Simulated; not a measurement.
SiH$_{3}$F: single-point calculation

The run: single-point calculation of SiH$_{3}$F. Method and program: RKS SPW92 (LDA)/def2-TZVPP.

The geometry comes from this level: PBE0-D4/def2-TZVP.

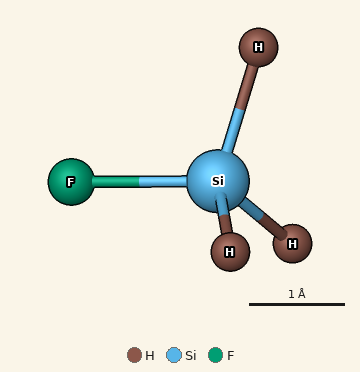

*The structure as given in the input (ball-and-stick view, seen at a tilt).*

## The input
```yaml
crystal:
  periodic: [false, false, false]
  atoms:
    - {symbol: H, position_ang: [-0.579746, 0.270088, 1.543076]}
    - {symbol: Si, position_ang: [-0.900172, 0.906346, 0.243756]}
    - {symbol: F, position_ang: [-1.307597, -0.242532, -0.792411]}
    - {symbol: H, position_ang: [0.282718, 1.619734, -0.292506]}
    - {symbol: H, position_ang: [-2.047365, 1.833343, 0.386329]}
basis:
  gaussian: {orbitals: def2-TZVPP}
hamiltonian: {xc: lda}
```

Hardware: 4 threads of Intel Xeon, 31 GiB of memory available, shared host.

Command:
```bash
dft run in.yaml --threads 4 --pin off --events-out ev --progress --plain --max-ram 9574MiB
```

## Log
```
Functional definition: SPW92
  name "SPW92"
  cite "Dirac, Proc. Camb. Phil. Soc. 26, 376 (1930) doi:10.1017/S0305004100016108"
  cite "Slater, Phys. Rev. 81, 385 (1951) doi:10.1103/PhysRev.81.385"
  cite "Perdew & Wang, Phys. Rev. B 45, 13244 (1992) doi:10.1103/PhysRevB.45.13244"
  exchange = slater_x
  correlation = pw_c
621 factors; their error is unknown
mean field evaluation 1: about -10594.5934 eV, gradient 3.3e1 eV
mean field evaluation 2: about -10590.6329 eV, gradient 6.5e1 eV
mean field evaluation 4: about -10596.3526 eV, gradient 1.4e0 eV
mean field evaluation 8: about -10596.3389 eV, gradient 3.0e-2 eV
mean field -10596.33890455 eV, -389.4082722858 hartree, gradient 1.6e-5 eV, S^2 0.000000; 0 other end points of the search recorded, 0 dependent functions left out
reference -10596.33893423 eV, -389.4082733766 hartree; 13, 13 occupied and 102, 102 virtual orbitals, 621 factors
Total energy: -10596.33893423 eV, -389.4082733766 hartree
```

## Results in brief

```csv
quantity,value
outcome,converged
total energy,−10596.3389 eV
SCF solution under orbital rotations,stable
peak memory,0.39 GiB
```

The run behind this (5 atoms in its input) took 0.2 s of wall time on 4 threads of Intel Xeon 6975P-C. The machine was shared, and the program was a development build.
